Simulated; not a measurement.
# Run report: C₂H₆BO (charge +1), single-point calculation

- system: C₂H₆BO, charge +1
- method: RKS B3LYP-D4/def2-TZVPP

The geometry comes from this level: PBE0-D4/def2-TZVP.

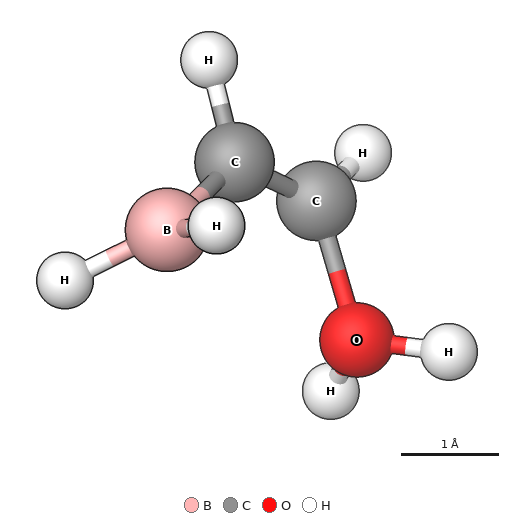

*The structure (ball-and-stick view, seen at a tilt).*

Bond lengths as drawn: B–C 1.55 Å, B–H 1.19 Å, C–C 1.31 Å, C–H 1.08 to 1.10 Å, C–O 1.50 Å and H–O 0.97 Å.

**Input file**
```yaml
crystal:
  periodic: [false, false, false]
  atoms:
    - {symbol: B, position_ang: [-0.100612, 1.374167, -0.247697]}
    - {symbol: C, position_ang: [-0.370361, -0.146985, -0.380194]}
    - {symbol: C, position_ang: [-0.017212, -1.191641, 0.322386]}
    - {symbol: O, position_ang: [0.831292, -0.920477, 1.529276]}
    - {symbol: H, position_ang: [0.402331, -1.157219, 2.372055]}
    - {symbol: H, position_ang: [0.831459, 1.846039, -0.817521]}
    - {symbol: H, position_ang: [-0.986537, -0.416349, -1.245301]}
    - {symbol: H, position_ang: [-0.209117, -2.248815, 0.220346]}
    - {symbol: H, position_ang: [-0.857367, 2.044763, 0.379807]}
    - {symbol: H, position_ang: [1.720531, -1.317091, 1.482028]}
basis:
  gaussian: {orbitals: def2-TZVPP}
total_charge: 1
hamiltonian: {xc: {name: B3LYP}, dispersion: d4}
```

Command:
```bash
dft run in.yaml --threads 2 --pin off --events-out ev --progress --plain --max-ram 4352MiB
```

**Log**
```
Functional definition: B3LYP
  name "B3LYP"
  cite "Stephens, Devlin, Chabalowski & Frisch, J. Phys. Chem. 98, 11623 (1994) doi:10.1021/j100096a001"
  cite "Becke, Phys. Rev. A 38, 3098 (1988) doi:10.1103/PhysRevA.38.3098"
  cite "Lee, Yang & Parr, Phys. Rev. B 37, 785 (1988) doi:10.1103/PhysRevB.37.785"
  cite "Vosko, Wilk & Nusair, Can. J. Phys. 58, 1200 (1980) doi:10.1139/p80-159"
  parameter a0 = 0.2
  parameter ax = 0.72
  parameter ac = 0.81
  exchange = (1 - a0 - ax)*slater_x + ax*b88_x + a0*exact_x
  correlation = (1 - ac)*vwn_rpa_c + ac*lyp_c
1034 factors; their error is unknown
mean field evaluation 1: about -4874.2724 eV, gradient 8.2e1 eV
mean field evaluation 2: about -4865.7016 eV, gradient 1.0e2 eV
mean field evaluation 4: about -4887.4517 eV, gradient 6.2e0 eV
mean field evaluation 8: about -4887.5299 eV, gradient 1.4e-1 eV
mean field evaluation 16: about -4887.5245 eV, gradient 5.9e-5 eV
mean field -4887.52452115 eV, -179.6132132692 hartree, gradient 5.9e-5 eV, S^2 0.000000; 0 other end points of the search recorded, 0 dependent functions left out
reference -4887.52477753 eV, -179.6132226908 hartree; 15, 15 occupied and 193, 193 virtual orbitals, 1034 factors
Total energy: -4887.71788617 eV, -179.6203193025 hartree
```

**Summary**

- outcome: converged
- total energy: −4887.7179 eV
- mean-field energy: −4887.5248 eV
- dispersion energy: −0.1931 eV
- SCF solution under orbital rotations: stable
- hardware: 2 threads of Arm Neoverse V2, 23 GiB of memory available, shared host
- wall time: 2.6 s (CPU time 4.8 s)
- peak memory: 0.29 GiB
